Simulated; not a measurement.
# SrCl2 (Fm-3m): V_Sr-S_Cl, q = −3, part 2 of 2

Wanted: the geometry of V_Sr-S_Cl at charge −3 in SrCl2 (Fm-3m), and the states that it brings. We take a cell of 54 host atoms with 1 site emptied and S put on another atom's site.

Plane-wave PAW DFT, PBEsol; relaxation and single points of a defect supercell at fixed charge in a uniform background.

So far: The structure; Relaxing the atoms, PBEsol.

## (3) Single point on the relaxed structure

Level of this step: plane-wave PAW DFT, PBEsol; single point of a charged defect supercell on the structure relaxed with PBEsol.

The relaxed structure is kept and the sampling changed to a 2×2×2 shifted mesh. This run also reports how far each state near the gap is spread.

The sampling is now a 2×2×2 shifted mesh.

qm3.point/input.yaml reads:

```yaml
crystal:
  checkpoint: "../qm3.relax.run"
  host: checkpoint
total_charge: -3
basis:
  ecutwfc: 420
  xc_grid: 2
hamiltonian:
  xc: pbesol
kpoints:
  mp_grid: { grid: [2, 2, 2], shift: [0.5, 0.5, 0.5] }
scf:
  occupations: { method: fermi_dirac, width: 0.01 }
  max_iter: 80
output:
  forces: true
  eigenvalues: true
  charged_corrections:
    epsilon: 3.02
    static_epsilon: 7.8
    defect_position: [0.4375, 0.291667, 0.625]
  eigenstates: { localisation: true }
  populations: true
checkpoint:
  read: "../qm3.relax.run"
  write: "../qm3.point.run"
  compress: false
  write_wavefunctions: false
  write_every: 100000
```

Started as:

```sh
dft run input.yaml --threads 4 --pin off --max-ram 14131MiB --backend cpu --events-out ev --progress --plain --runs-dir out
```

Numbers of over 12 decimals in the logs are rounded to 6 here.

Output:

```text
[...]
crystal.checkpoint: the structure is that of <dir>, a `relax` run, at its step 7: its result, under pbesol at a charge of -3 e; 53 atoms read, 0 with a starting moment; crystal.structure_sha256 for this input is
[...]
Crystal: 53 atoms, lattice volume = 1483.219 Å³
Basis set: ecut = 420 eV, 29085 PW (Γ), exchange–correlation on 144×200×200 points (8 copies of the dense FFT grid, shifted against one another)
Bands: 265, of which v1, the nominal top of the filled ones, is band 212 counted from 1 (211 counted from 0)
Symmetry: 1 space group operations
[...]
k-points: 4 of 8 (time reversal used)
[...]
iter 1 solved again at ethr=2.20e-7 eV; its pass at ethr=3.10e-3 eV (dr2=9.33e-4 eV) is discarded
[...]
SCF iter   4: F=-97492.242160 eV  HF=-97492.242160 eV  |F-HF|=1.04e-7  |Δ(HF+E_count)|=   4.99e-7  Δρ=1.30e-6  dr2=4.87e-8  ethr=2.36e-11  ⟨swp⟩=9.2  Hψ=5495  notcnv=0
SCF 1 converged in 4 iterations: F = -97492.242160 eV  dr2 = 4.87e-8
[...]
SCF converged after 4 iterations
Free energy (F): -97492.242160 eV
[...]
Internal energy: -97492.242160 eV  (E = F + TS)
E sigma→0 (E₀):  -97492.242160 eV
Fermi energy:    6.832695 eV
[...]
--- Forces (eV/Å), atoms counted from 1 ---
  atom   1  Sr     0.00046371     0.00245824    -0.00054359
  atom   2  Cl     0.00299667     0.00244382     0.00116550
  [... 2 atoms left out ...]
  atom   5  S     -0.00310481     0.00467250     0.00374576
  [... 2 atoms left out ...]
  atom   8  Cl    -0.00006273    -0.00009247     0.00175739
  [... 5 atoms left out ...]
  atom  14  Cl     0.00034801     0.00171117     0.00052634
  [... 1 atom left out ...]
  atom  16  Sr    -0.00185455    -0.00258938    -0.00238531
  [... 1 atom left out ...]
  atom  18  Cl    -0.00174210    -0.00293480    -0.00318675
  [... 13 atoms left out ...]
  atom  32  Cl     0.00197227     0.00163932     0.00087641
  [... 1 atom left out ...]
  atom  34  Sr    -0.00174151    -0.00227681    -0.00184759
  [... 1 atom left out ...]
  atom  36  Cl    -0.00044657     0.00110139    -0.00002619
  [... 3 atoms left out ...]
  atom  40  Sr    -0.00154457    -0.00165440    -0.00011653
  [... 1 atom left out ...]
  atom  42  Cl    -0.00056434    -0.00078965     0.00063152
  [... 11 atoms left out ...]
  max |Σ_I F_I| component: 4.58e-5 eV/Å
--- Charged-cell corrections in eV (Makov–Payne, q = -3.000 e, ε = 3.020 of the electrons, 7.800 with the ions) ---
[...]
E_corr1          = +5.276144  (monopole, q²α_M/2εL)
  F Makov-Payne    = n/a  (the rows are of the electrons' constant alone; dft place-levels tells what screens the charge)
[...]
--- Band table (eV) ---
[...]
[... further k-points left out ...]
--- Löwdin populations: 53 sites ---
  site symbol       q [e]
     0     Sr      8.3709
     1     Cl      7.7283
  [... 2 atoms left out ...]
     4      S      7.3439
  [... 2 atoms left out ...]
     7     Cl      7.7272
  [... 5 atoms left out ...]
    13     Cl      7.7271
  [... 1 atom left out ...]
    15     Sr      8.3755
  [... 1 atom left out ...]
    17     Cl      7.7256
  [... 13 atoms left out ...]
    31     Cl      7.7284
  [... 1 atom left out ...]
    33     Sr      8.3783
  [... 1 atom left out ...]
    35     Cl      7.7219
  [... 3 atoms left out ...]
    39     Sr      8.3783
  [... 1 atom left out ...]
    41     Cl      7.7219
  [... 11 atoms left out ...]
  spilling = 0.009513 (of n_electrons = 424.000000)
```

It took 52 s on 4 threads of Intel Xeon Platinum 8488C (Sapphire Rapids), shared host; peak memory 6.5 GiB; 3.4 min of CPU time.

Under PBEsol at a 2×2×2 shifted mesh the largest force component on this structure is 0.00 eV/Å.

From eigenstates.tsv, first k-point; energies on the run's zero. The participation number counts the atoms that a state is spread over, of 53; bands count from 0.

```
spin  band  energy (eV)  occupation  participation  largest share on  share
both   206        2.965        2.00           10.5              Cl36   0.18
both   207        2.992        2.00            9.2              Cl18   0.21
both   208        3.094        2.00            9.8              Cl32   0.20
both   209        4.801        2.00            1.7                S5   0.75
both   210        4.810        2.00            1.7                S5   0.75
both   211        5.237        2.00            1.5                S5   0.80
both   212        8.487        0.00           50.9              Cl20   0.02
both   213        8.603        0.00           36.5               Sr4   0.07
both   214        8.632        0.00           32.5              Sr19   0.07
both   215        8.642        0.00           37.6              Sr31   0.08
both   216        8.755        0.00           36.9              Sr45   0.07
```

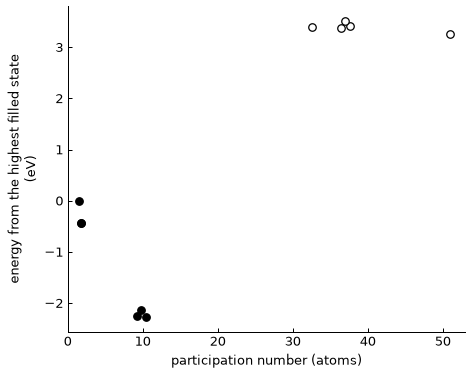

States next to the filling edge at the first k-point: energy against spread. Filled marks are occupied, open marks empty.

Under PBEsol at the first k-point of a 2×2×2 shifted mesh, the highest filled state is spread over 2 of 53 atoms, and the lowest empty one, 3.25 eV above it, is spread over 51 of 53 atoms.

Valence electrons by atom (Löwdin), nearest atoms first, with the excess over far atoms of the same element, which can also hold differences between inequivalent host sites (the log counts sites from 0):

```
atom  distance from the centre (Å)  electrons  excess
  S5                          1.70      7.344       -
Cl42                          3.07      7.722  -0.002
Cl36                          3.07      7.722  -0.002
Cl18                          3.13      7.726   0.001
Sr40                          3.56      8.378   0.009
Sr34                          3.56      8.378   0.009
Sr16                          3.64      8.375   0.006
Cl32                          3.94      7.728   0.004
```

## (4) Summary of results

| Property | Result |
| --- | --- |
| charge | −3 |
| total moment | none, the run has no spin polarisation |
| energy gained in the first finished relaxation of this state as set up | 1.87 eV, from the randomly displaced start |
| largest displacement from the ideal sites | 0.27 Å |
| atoms nearest to the centre | S 1.70, Cl 3.07, Cl 3.07, Cl 3.13, Sr 3.56, Sr 3.56 Å |
| highest filled state at the first k-point | spread over 2 of 53 atoms |
| lowest empty state at the first k-point | 3.25 eV above it, spread over 51 of 53 atoms |

In words: At charge −3 the cell relaxes by 1.87 eV from its start (a figure that depends in part on that start) in its first finished relaxation; after the last one (PBEsol) atoms stand up to 0.27 Å from the ideal sites; at the first k-point the highest filled state is spread over 2 of 53 atoms and the lowest empty one lies 3.25 eV above it. The energy fell by 1.866 eV from the randomly displaced start; against the sites as typed, Cl18 ends farthest off, by 0.27 Å, once the mean shift is taken out. Keep in mind: PBEsol makes the gap too small and tends to spread out bound carriers.

[Logs are printed without paths, hosts, clocks, repeated set-up lines and the standing remarks that a program may print on its own settings, such as how far it seeks lower states.]

[Hosts, paths, dates, database ids (printed as entryN), source tags and the programs' standing remarks are cut or masked in the printed files.]

[A defect's name tells the site on which it was built; relaxed atoms can leave that site.]

[For some hosts the program warned that the k-mesh of the response run may be too coarse for force constants and the static dielectric constant; such warnings are not shown here.]
